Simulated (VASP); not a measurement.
# Nb3Sb: structure and properties in VASP, part 5 of 5

Aim: relax Nb3Sb, then compute properties on the relaxed cell. The start is a cell from a database of measured crystal structures.

VASP 6.6.1, plane waves and PAW; the level of theory is named at each step.

Still holding for the runs below: The k-mesh is coarse for a metal.

So far. Step 7 (Density of states (PBEsol + D3(BJ))): The finer mesh and the other smearing move the Fermi level by -0.04 eV from the 5×5×5 run, a small shift, which tests the Fermi level alone. Of the states within 0.3 eV of the Fermi level, the largest shares in the PAW spheres are Nb d 61 %. The rest lies in smaller channels or between the spheres. The relaxed cell has a = 5.171 Å (conventional setting).

### Step 9. Field gradients at the nuclei (PBEsol + D3(BJ))

This step: PBEsol with D3(BJ); plane waves and PAW (Nb_sv, Sb) (VASP 6.6.1).

Field gradients probe how far the charge around each nucleus departs from cubic symmetry; LASPH keeps the non-spherical terms inside the spheres.

Contents of INCAR:

```
SYSTEM = Nb3Sb
PREC = Accurate
ENCUT = 400
EDIFF = 1E-07
NELM = 100
ISMEAR = 1
SIGMA = 0.2
LREAL = .FALSE.
ALGO = Normal
GGA = PS
IVDW = 12
NBANDS = 54
LASPH = .TRUE.
LORBIT = 11
LWAVE = .FALSE.
LCHARG = .FALSE.
KPAR = 4
LEFG = .TRUE.
```

Contents of POSCAR:

```
Nb3Sb
1.0
    5.1714333228      0.0000000000      0.0000000000
    0.0000000000      5.1714333228      0.0000000000
    0.0000000000      0.0000000000      5.1714333228
Nb Sb
6 2
Direct
    0.2500000000      0.0000000000      0.5000000000
    0.5000000000      0.7500000000      0.0000000000
    0.7500000000      0.0000000000      0.5000000000
    0.5000000000      0.2500000000      0.0000000000
    0.0000000000      0.5000000000      0.7500000000
    0.0000000000      0.5000000000      0.2500000000
    0.0000000000      0.0000000000      0.0000000000
    0.5000000000      0.5000000000      0.5000000000
```

Contents of KPOINTS:

```
Automatic mesh
0
Gamma
5 5 5
0 0 0
```

Potentials, in the order of the species: Nb_sv and Sb (PBE family, release 64).

Command:

```console
$ mpirun -np 4 vasp_std
```

The program printed:

```text
[... set-up lines as in an earlier step ...]
 entering main loop
       N       E                     dE             d eps       ncg     rms          rms(c)
DAV:   1     0.961121447890E+03    0.96112E+03   -0.40835E+04  1104   0.137E+03
DAV:   2     0.719156148149E+01   -0.95393E+03   -0.93408E+03  1318   0.564E+02
DAV:   3    -0.736302766638E+02   -0.80822E+02   -0.79162E+02  1784   0.118E+02
DAV:   4    -0.796677671070E+02   -0.60375E+01   -0.59977E+01  1840   0.311E+01
DAV:   5    -0.801007380517E+02   -0.43297E+00   -0.43225E+00  1752   0.772E+00    0.211E+01
DAV:   6    -0.777235547028E+02    0.23772E+01   -0.52655E+00  1488   0.129E+01    0.802E+00
DAV:   7    -0.773709706040E+02    0.35258E+00   -0.18193E+00  1720   0.661E+00    0.248E+00
DAV:   8    -0.773615876017E+02    0.93830E-02   -0.20839E-01  1536   0.196E+00    0.807E-01
DAV:   9    -0.773618692522E+02   -0.28165E-03   -0.29574E-02  1568   0.947E-01    0.422E-01
DAV:  10    -0.773620330036E+02   -0.16375E-03   -0.67997E-03  1512   0.481E-01    0.397E-02
DAV:  11    -0.773620519405E+02   -0.18937E-04   -0.45830E-04  1752   0.140E-01    0.316E-02
DAV:  12    -0.773620429643E+02    0.89763E-05   -0.35410E-05  1794   0.267E-02    0.554E-03
DAV:  13    -0.773620426572E+02    0.30709E-06   -0.29538E-06  1664   0.846E-03    0.336E-03
DAV:  14    -0.773620418274E+02    0.82974E-06   -0.12670E-06  1580   0.612E-03    0.119E-03
DAV:  15    -0.773620418415E+02   -0.14072E-07   -0.65128E-08   896   0.135E-03
ion   1
     0.0000000     0.0000000    -0.0000000     2.6753552    -0.0000000    -4.6338511
     0.0000526     0.0000000    -0.0000000     2.6753551    -0.0000000    -4.6338509
     0.0000725     0.0000000    -0.0000000     2.6753550    -0.0000000    -4.6338508
     0.0000998     0.0000000    -0.0000000     2.6753548    -0.0000000    -4.6338505
     0.0001375     0.0000000    -0.0000000     2.6753546    -0.0000000    -4.6338500

     0.0000000     0.0000000    -0.0000000    15.3429281    -0.0000000   -26.5747311
     0.0000526     0.0000000    -0.0000000    15.3396766    -0.0000000   -26.5690992
     0.0000725     0.0000000    -0.0000000    15.3377917    -0.0000000   -26.5658346
     0.0000998     0.0000000    -0.0000000    15.3346975    -0.0000000   -26.5604751
     0.0001375     0.0000000    -0.0000000    15.3296386    -0.0000000   -26.5517129

ion   2
     0.0000000     0.0000000    -0.0000000     2.6753552    -0.0000000     4.6338511
     0.0000526     0.0000000    -0.0000000     2.6753551    -0.0000000     4.6338509
     0.0000725     0.0000000    -0.0000000     2.6753550    -0.0000000     4.6338508
     0.0000998     0.0000000    -0.0000000     2.6753548    -0.0000000     4.6338505
     0.0001375     0.0000000    -0.0000000     2.6753546    -0.0000000     4.6338500

     0.0000000    -0.0000000    -0.0000000    15.3429281    -0.0000000    26.5747311
     0.0000526    -0.0000000    -0.0000000    15.3396766    -0.0000000    26.5690992
     0.0000725    -0.0000000    -0.0000000    15.3377917    -0.0000000    26.5658346
     0.0000998    -0.0000000    -0.0000000    15.3346975    -0.0000000    26.5604751
     0.0001375    -0.0000000    -0.0000000    15.3296386    -0.0000000    26.5517129

ion   3
     0.0000000     0.0000000     0.0000000     2.6753552    -0.0000000    -4.6338511
     0.0000526     0.0000000     0.0000000     2.6753551    -0.0000000    -4.6338509
     0.0000725     0.0000000     0.0000000     2.6753550    -0.0000000    -4.6338508
     0.0000998     0.0000000     0.0000000     2.6753548    -0.0000000    -4.6338505
     0.0001375     0.0000000     0.0000000     2.6753546    -0.0000000    -4.6338500

     0.0000000     0.0000000     0.0000000    15.3429281    -0.0000000   -26.5747311
     0.0000526     0.0000000     0.0000000    15.3396766    -0.0000000   -26.5690992
     0.0000725     0.0000000     0.0000000    15.3377917    -0.0000000   -26.5658346
     0.0000998     0.0000000     0.0000000    15.3346975    -0.0000000   -26.5604751
     0.0001375     0.0000000     0.0000000    15.3296386    -0.0000000   -26.5517129

ion   4
     0.0000000    -0.0000000    -0.0000000     2.6753552    -0.0000000     4.6338511
     0.0000526    -0.0000000    -0.0000000     2.6753551    -0.0000000     4.6338509
     0.0000725    -0.0000000    -0.0000000     2.6753550    -0.0000000     4.6338508
     0.0000998    -0.0000000    -0.0000000     2.6753548    -0.0000000     4.6338505
     0.0001375    -0.0000000    -0.0000000     2.6753546    -0.0000000     4.6338500

     0.0000000    -0.0000000    -0.0000000    15.3429281    -0.0000000    26.5747311
     0.0000526    -0.0000000    -0.0000000    15.3396766    -0.0000000    26.5690992
     0.0000725    -0.0000000    -0.0000000    15.3377917    -0.0000000    26.5658346
     0.0000998    -0.0000000    -0.0000000    15.3346975    -0.0000000    26.5604751
     0.0001375    -0.0000000    -0.0000000    15.3296386    -0.0000000    26.5517129

ion   5
     0.0000000    -0.0000000     0.0000000    -5.3507103     0.0000000    -0.0000000
     0.0000526    -0.0000000     0.0000000    -5.3507101     0.0000000    -0.0000000
     0.0000725    -0.0000000     0.0000000    -5.3507100     0.0000000    -0.0000000
     0.0000998    -0.0000000     0.0000000    -5.3507097     0.0000000    -0.0000000
     0.0001375    -0.0000000     0.0000000    -5.3507091     0.0000000    -0.0000000

     0.0000000     0.0000000     0.0000000   -30.6858563    -0.0000000    -0.0000000
     0.0000526     0.0000000     0.0000000   -30.6793531    -0.0000000    -0.0000000
     0.0000725     0.0000000     0.0000000   -30.6755835    -0.0000000    -0.0000000
     0.0000998     0.0000000     0.0000000   -30.6693949    -0.0000000    -0.0000000
     0.0001375     0.0000000     0.0000000   -30.6592772    -0.0000000    -0.0000000

ion   6
     0.0000000     0.0000000     0.0000000    -5.3507103    -0.0000000    -0.0000000
     0.0000526     0.0000000     0.0000000    -5.3507101    -0.0000000    -0.0000000
     0.0000725     0.0000000     0.0000000    -5.3507100    -0.0000000    -0.0000000
     0.0000998     0.0000000     0.0000000    -5.3507097    -0.0000000    -0.0000000
     0.0001375     0.0000000     0.0000000    -5.3507091    -0.0000000    -0.0000000

     0.0000000     0.0000000     0.0000000   -30.6858563    -0.0000000    -0.0000000
     0.0000526     0.0000000     0.0000000   -30.6793531    -0.0000000    -0.0000000
     0.0000725     0.0000000     0.0000000   -30.6755835    -0.0000000    -0.0000000
     0.0000998     0.0000000     0.0000000   -30.6693949    -0.0000000    -0.0000000
     0.0001375     0.0000000     0.0000000   -30.6592772    -0.0000000    -0.0000000

ion   7
     0.0000000     0.0000000    -0.0000000    -0.0000000    -0.0000000    -0.0000000
     0.0000576     0.0000000    -0.0000000    -0.0000000    -0.0000000    -0.0000000
     0.0000793     0.0000000    -0.0000000    -0.0000000    -0.0000000    -0.0000000
     0.0001092     0.0000000    -0.0000000    -0.0000000    -0.0000000    -0.0000000
     0.0001504     0.0000000    -0.0000000    -0.0000000    -0.0000000    -0.0000000

     0.0000000     0.0000000    -0.0000000    -0.0000000    -0.0000000    -0.0000000
     0.0000576     0.0000000    -0.0000000    -0.0000000    -0.0000000    -0.0000000
     0.0000793     0.0000000    -0.0000000    -0.0000000    -0.0000000    -0.0000000
     0.0001092     0.0000000    -0.0000000    -0.0000000    -0.0000000    -0.0000000
     0.0001504     0.0000000    -0.0000000    -0.0000000    -0.0000000    -0.0000000

ion   8
     0.0000000     0.0000000    -0.0000000    -0.0000000    -0.0000000     0.0000000
     0.0000576     0.0000000    -0.0000000    -0.0000000    -0.0000000     0.0000000
     0.0000793     0.0000000    -0.0000000    -0.0000000    -0.0000000     0.0000000
     0.0001092     0.0000000    -0.0000000    -0.0000000    -0.0000000     0.0000000
     0.0001504     0.0000000    -0.0000000    -0.0000000    -0.0000000     0.0000000

     0.0000000     0.0000000    -0.0000000    -0.0000000    -0.0000000     0.0000000
     0.0000576     0.0000000    -0.0000000    -0.0000000    -0.0000000     0.0000000
     0.0000793     0.0000000    -0.0000000    -0.0000000    -0.0000000     0.0000000
     0.0001092     0.0000000    -0.0000000    -0.0000000    -0.0000000     0.0000000
     0.0001504     0.0000000    -0.0000000    -0.0000000    -0.0000000     0.0000000

   1 F= -.83663036E+02 E0= -.83666276E+02  d E =0.971860E-02
```

It took 10 s on 4 MPI ranks of Intel Xeon 6975P-C (Granite Rapids), shared host; peak memory 0.91 GiB.

From OUTCAR (step 9):

```text
   NELECT =      88.0000    total number of electrons

 E-fermi :  12.5757

 k-point     1 :       0.0000    0.0000    0.0000
  band No.  band energies     occupation
    ...
     40      11.6437      2.00000
     41      11.6437      2.00000
     42      11.6437      2.00000
     43      12.3303      2.07091
     44      12.3303      2.07091
     45      13.8221     -0.00000
     46      14.9532     -0.00000
     47      14.9532     -0.00000
     48      14.9532     -0.00000
     49      16.0175     -0.00000
    ...

 Edisp (eV)   -6.30099

  Total       0.00500     0.00500     0.00500     0.00000    -0.00000    -0.00000
  in kB       0.05797     0.05797     0.05797     0.00000    -0.00000    -0.00000
  external pressure =        0.06 kB  Pullay stress =        0.00 kB

 POSITION                                       TOTAL-FORCE (eV/Angst)
 -----------------------------------------------------------------------------------
      1.29286      0.00000      2.58572         0.000000     -0.000000      0.000000
      2.58572      3.87857      0.00000         0.000000      0.000000      0.000000
      3.87857      0.00000      2.58572        -0.000000     -0.000000     -0.000000
      2.58572      1.29286      0.00000        -0.000000      0.000000     -0.000000
      0.00000      2.58572      3.87857        -0.000000      0.000000      0.000000
      0.00000      2.58572      1.29286        -0.000000      0.000000      0.000000
      0.00000      0.00000      0.00000         0.000000      0.000000      0.000000
      2.58572      2.58572      2.58572         0.000000      0.000000      0.000000
 -----------------------------------------------------------------------------------
    total drift:                                0.000000      0.000000     -0.000000

  FREE ENERGIE OF THE ION-ELECTRON SYSTEM (eV)
  ---------------------------------------------------
  free  energy   TOTEN  =       -83.6630364941 eV

  energy  without entropy=      -83.6727550905  energy(sigma->0) =      -83.66627603

 Electric field gradients after diagonalization (V/A^2)
 (convention: |V_zz| > |V_xx| > |V_yy|)
----------------------------------------------------------------------
 ion       V_xx      V_yy      V_zz     asymmetry (V_yy - V_xx)/ V_zz
----------------------------------------------------------------------
   1     -20.868   -20.868    41.737       0.000
   2     -20.868   -20.868    41.737       0.000
   3     -20.868   -20.868    41.737       0.000
   4     -20.868   -20.868    41.737       0.000
   5     -20.868   -20.868    41.737       0.000
   6     -20.868   -20.868    41.737       0.000
   7      -0.000    -0.000    -0.000      -0.373
   8       0.000    -0.000    -0.000       1.069
----------------------------------------------------------------------

[... 10 parts as in an earlier step ...]

[... 7 further parts left out ...]
```

Numbers from this step:

```
bands                   : 54
free energy (TOTEN)     : -83.6630 eV
energy at zero smearing : -83.6663 eV
Fermi energy            : 12.58 eV
pressure                : 0.005797 GPa
```

Electric field gradients, by row:

```csv
atom,Vxx (V/Å²),Vyy (V/Å²),Vzz (V/Å²),asymmetry
Nb1,-20.87,-20.87,41.74,0
Nb2,-20.87,-20.87,41.74,0
Nb3,-20.87,-20.87,41.74,0
Nb4,-20.87,-20.87,41.74,0
Nb5,-20.87,-20.87,41.74,0
Nb6,-20.87,-20.87,41.74,0
Sb7,0,0,0,-
Sb8,0,0,0,-
```

The largest gradient, 41.74 V/Å², sits on Nb1 and like sites; times the quadrupole moment of a nucleus that has one, it gives the coupling that NMR and NQR see.

### Step 10. Band structure (PBEsol + D3(BJ)), changed input

Levels along the symmetry lines show where the bands peak and cross; KPOINTS_OPT computes them in the converged potential. Some settings are moved from the usual, to see what they do.

Contents of INCAR:

```
SYSTEM = Nb3Sb
PREC = Accurate
ENCUT = 350
EDIFF = 1E-06
NELM = 100
ISMEAR = 1
SIGMA = 0.2
LREAL = .FALSE.
ALGO = Normal
GGA = PS
IVDW = 12
NBANDS = 66
LASPH = .TRUE.
LORBIT = 11
LWAVE = .FALSE.
LCHARG = .FALSE.
KPAR = 4
```

POSCAR is that of step 9.

KPOINTS is that of step 9.

Contents of KPOINTS_OPT:

```
Line mode
12
Line-mode
Reciprocal
  0.00000000   0.00000000   0.00000000 GAMMA
  0.00000000   0.50000000   0.00000000 X

  0.00000000   0.50000000   0.00000000 X
  0.50000000   0.50000000   0.00000000 M

  0.50000000   0.50000000   0.00000000 M
  0.00000000   0.00000000   0.00000000 GAMMA

  0.00000000   0.00000000   0.00000000 GAMMA
  0.50000000   0.50000000   0.50000000 R

  0.50000000   0.50000000   0.50000000 R
  0.00000000   0.50000000   0.00000000 X

  0.50000000   0.50000000   0.00000000 M
  0.50000000   0.50000000   0.50000000 R
```

Command:

```console
$ mpirun -np 4 vasp_std
```

The program printed:

```text
[... set-up lines as in an earlier step ...]
 entering main loop
       N       E                     dE             d eps       ncg     rms          rms(c)
DAV:   1     0.840640797147E+03    0.84064E+03   -0.36725E+04  1376   0.102E+03
DAV:   2    -0.585173647497E+01   -0.84649E+03   -0.81667E+03  1670   0.443E+02
DAV:   3    -0.744308112556E+02   -0.68579E+02   -0.66606E+02  2112   0.900E+01
DAV:   4    -0.797850625782E+02   -0.53543E+01   -0.52956E+01  2248   0.239E+01
DAV:   5    -0.801008725136E+02   -0.31581E+00   -0.31555E+00  2048   0.547E+00    0.212E+01
DAV:   6    -0.777112595605E+02    0.23896E+01   -0.43197E+00  1856   0.104E+01    0.807E+00
DAV:   7    -0.773448135111E+02    0.36645E+00   -0.15803E+00  2150   0.525E+00    0.245E+00
DAV:   8    -0.773308016335E+02    0.14012E-01   -0.11662E-01  1792   0.143E+00    0.708E-01
DAV:   9    -0.773304784997E+02    0.32313E-03   -0.12961E-02  2028   0.540E-01    0.314E-01
DAV:  10    -0.773305196583E+02   -0.41159E-04   -0.19467E-03  1864   0.238E-01    0.588E-02
DAV:  11    -0.773305342689E+02   -0.14611E-04   -0.11764E-04  2216   0.586E-02    0.272E-02
DAV:  12    -0.773305279855E+02    0.62834E-05   -0.41917E-06  1496   0.933E-03    0.481E-03
DAV:  13    -0.773305276986E+02    0.28692E-06   -0.42147E-07   944   0.402E-03
   1 F= -.83631522E+02 E0= -.83634790E+02  d E =0.980437E-02
 Start KPOINTS_OPT (optional k-point list driver)
k-point batch [1-10\72]
       N       E                     dE             ncg
DAV:   1     0.158158875307E+04   -0.36014E+04     1368
DAV:   2    -0.699726942201E+04   -0.85789E+04     1640
DAV:   3    -0.770534513837E+04   -0.70808E+03     2208
DAV:   4    -0.774976962857E+04   -0.44424E+02     2168
DAV:   5    -0.775306850845E+04   -0.32989E+01     2126
DAV:   6    -0.775317256720E+04   -0.10406E+00     2128
DAV:   7    -0.775318011577E+04   -0.75486E-02     2112
DAV:   8    -0.775318062440E+04   -0.50863E-03     1920
DAV:   9    -0.775318065386E+04   -0.29458E-04     1536
DAV:  10    -0.775318065636E+04   -0.25029E-05     1464
DAV:  11    -0.775318065653E+04   -0.17195E-06      960
[...]
k-point batch [71-72\72]
       N       E                     dE             ncg
DAV:   1     0.163974893472E+05   -0.40334E+04      272
DAV:   2     0.147096665583E+05   -0.16878E+04      316
DAV:   3     0.145742288608E+05   -0.13544E+03      384
DAV:   4     0.145571048010E+05   -0.17124E+02      464
DAV:   5     0.145566812137E+05   -0.42359E+00      376
DAV:   6     0.145566658624E+05   -0.15351E-01      408
DAV:   7     0.145566654954E+05   -0.36706E-03      424
DAV:   8     0.145566654756E+05   -0.19739E-04      376
DAV:   9     0.145566654744E+05   -0.12136E-05      296
DAV:  10     0.145566654744E+05   -0.72598E-07      192
```

Wall time 33 s (4 MPI ranks); peak memory 0.94 GiB; 2.1 min of CPU time.

OUTCAR, selected parts (step 10):

```text
   ENCUT  =  350.0 eV  25.72 Ry    5.07 a.u.   7.89  7.89  7.89*2*pi/ulx,y,z

   NELECT =      88.0000    total number of electrons

 E-fermi :  12.5774

 k-point     1 :       0.0000    0.0000    0.0000
  band No.  band energies     occupation
    ...
     40      11.6461      2.00000
     41      11.6461      2.00000
     42      11.6461      2.00000
     43      12.3334      2.07091
     44      12.3334      2.07091
     45      13.8361     -0.00000
     46      14.9549     -0.00000
     47      14.9549     -0.00000
     48      14.9549     -0.00000
     49      16.0255     -0.00000
    ...

 Edisp (eV)   -6.30099

  Total      -0.00918    -0.00918    -0.00918     0.00000     0.00000    -0.00000
  in kB      -0.10640    -0.10640    -0.10640     0.00000     0.00000    -0.00000
  external pressure =       -0.11 kB  Pullay stress =        0.00 kB

 POSITION                                       TOTAL-FORCE (eV/Angst)
 -----------------------------------------------------------------------------------
      1.29286      0.00000      2.58572         0.000000      0.000000      0.000000
      2.58572      3.87857      0.00000         0.000000     -0.000000      0.000000
      3.87857      0.00000      2.58572        -0.000000      0.000000     -0.000000
      2.58572      1.29286      0.00000        -0.000000      0.000000      0.000000
      0.00000      2.58572      3.87857         0.000000     -0.000000      0.000000
      0.00000      2.58572      1.29286        -0.000000      0.000000     -0.000000
      0.00000      0.00000      0.00000         0.000000     -0.000000     -0.000000
      2.58572      2.58572      2.58572         0.000000     -0.000000     -0.000000
 -----------------------------------------------------------------------------------
    total drift:                                0.000000     -0.000000      0.000000

  FREE ENERGIE OF THE ION-ELECTRON SYSTEM (eV)
  ---------------------------------------------------
  free  energy   TOTEN  =       -83.6315223512 eV

  energy  without entropy=      -83.6413267237  energy(sigma->0) =      -83.63479048

[... 6 parts as in an earlier step ...]

[... 10 further parts left out ...]
```

The cutoff falls from 400 to 350 eV, which shrinks the basis; the stress suffers most (Pulay stress), and PAW energies need not rise evenly as the basis shrinks.

Numbers from this step:

```
SCF cycles              : 13
bands                   : 66
free energy (TOTEN)     : -83.6315 eV
energy at zero smearing : -83.6348 eV
pressure                : -0.01064 GPa
```

The electronic bands at the labelled points (eV, zero at the Fermi level; # counts the bands kept):

```csv
point,#15,#16,#17,#18,#19,#20,#21,#22
Γ,-0.93,-0.93,-0.24,-0.24,1.26,2.38,2.38,2.38
X,-1.23,-1.23,-0.60,-0.60,1.46,1.46,2.09,2.09
M,-0.25,-0.08,-0.08,0.24,0.45,0.45,0.45,0.50
Γ,-0.93,-0.93,-0.24,-0.24,1.26,2.38,2.38,2.38
R,-0.36,-0.36,-0.10,-0.10,-0.10,-0.10,-0.10,-0.10
X,-1.23,-1.23,-0.60,-0.60,1.46,1.46,2.09,2.09
jump to M,-0.25,-0.08,-0.08,0.24,0.45,0.45,0.45,0.50
R,-0.36,-0.36,-0.10,-0.10,-0.10,-0.10,-0.10,-0.10
```

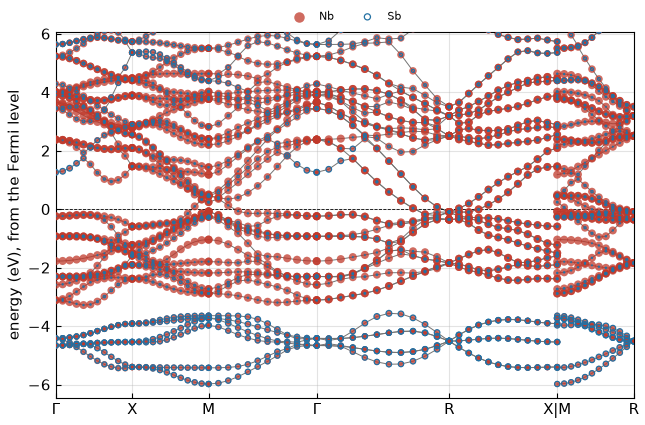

Electronic bands along the path; dots are coloured as in the legend, and their area grows with the weight.

Against the sound run “Bands along the symmetry lines (PBEsol + D3(BJ))”, the energy at zero smearing moves by +3.9 meV an atom, the pressure by -0.02 GPa and the Fermi level by +0.00 eV.

### Step 11. Results

| Item | Value |
| --- | --- |
| relaxed volume | 17.29 Å³/atom |
| relaxed conventional cell a, b, c | 5.171, 5.171, 5.171 Å |
| space group after relaxing, within 0.02 Å | Pm-3n (No. 223) |
| band gap | none, a metal |
| DOS at the Fermi level | 2.07 states/eV/cell |
| band gap (PBEsol + D3(BJ) + SOC) | none, a metal |
| largest field gradient Vzz | 41.74 V/Å² on Nb1 |

With PBEsol + D3(BJ), Nb3Sb relaxes to 17.29 Å³/atom in space group Pm-3n (held by the symmetry of the run) and comes out as a metal. Against the listed cell the volume lies -5.2 %. Bands along the symmetry lines (PBEsol + D3(BJ)): Of the bands kept, 5 cross the Fermi level on this path. Bands along the symmetry lines (PBEsol + D3(BJ) + SOC): Of the bands kept, 10 cross the Fermi level on this path (spinor bands, one electron each). Band structure (PBEsol + D3(BJ)), changed input: Of the bands kept, 5 cross the Fermi level on this path. The k-sampling is coarse for a metal, so the Fermi level, pressures and the shape of the cell carry errors. No search among competing phases was made, and a listed structure need not be the one stable at ambient conditions. All values are for a static lattice at zero temperature.

[Lines on the potential files, build, host, timing and source positions are cut from VASP's logs without a mark.]

[Logs are printed without paths, hosts, clocks, repeated set-up lines and the standing remarks that a program may print on its own settings, such as how far it seeks lower states.]

[Hosts, paths, dates, database ids (printed as entryN), source tags and the programs' standing remarks are cut or masked in the printed files.]

[A measured line is paired with the nearest computed mode of its activity, which favours agreement.]

[In band tables of VASP the shares of atoms and orbitals are scaled to a sum of 1 inside the atoms' spheres.]
